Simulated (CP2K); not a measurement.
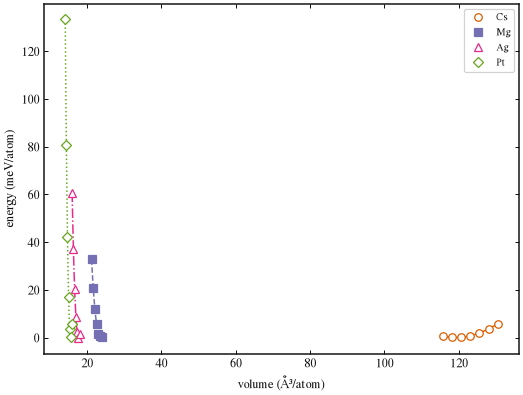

The figure shows the energy against volume, with one curve for each element, for Ag, Cs, Mg and Pt (all in space group Fm-3m (No. 225)).

Computed with CP2K 2026.2: DFT in Gaussian orbitals with a plane-wave density, no spin polarisation; energies at scaled volumes of the given cell, shape and fractions fixed, counted from the fit's minimum, third-order Birch-Murnaghan fit. Level: PBE.

```tsv
setting	value
occupations	Fermi–Dirac
smearing width	0.05 eV
potentials	GTH PBE with UZH TZVP basis
```

Settings that differ: Cs: density cutoff 6120 eV, k mesh 6×6×6; Mg: density cutoff 19000 eV, k mesh 10×10×10; Ag: density cutoff 6120 eV, k mesh 11×11×11; Pt: density cutoff 6120 eV, k mesh 12×12×12.

Order the curves by fitted equilibrium volume, smallest first.

Answer. Pt 15.6, Ag 17.8, Mg 23.7, Cs 119.2 Å³/atom.

Order the curves by fitted bulk modulus, smallest first.

Answer. Cs 2.0, Mg 36.3, Ag 90.6, Pt 252.0 GPa.

Keep in mind: spin-orbit coupling left out, heavy elements (Pt).

Run times: 4 timed runs behind this (PBE equation of state) took 72 s to 12 min of wall time each, on one thread of Arm Neoverse V1 or Arm Neoverse V2. The hosts were shared with other jobs.
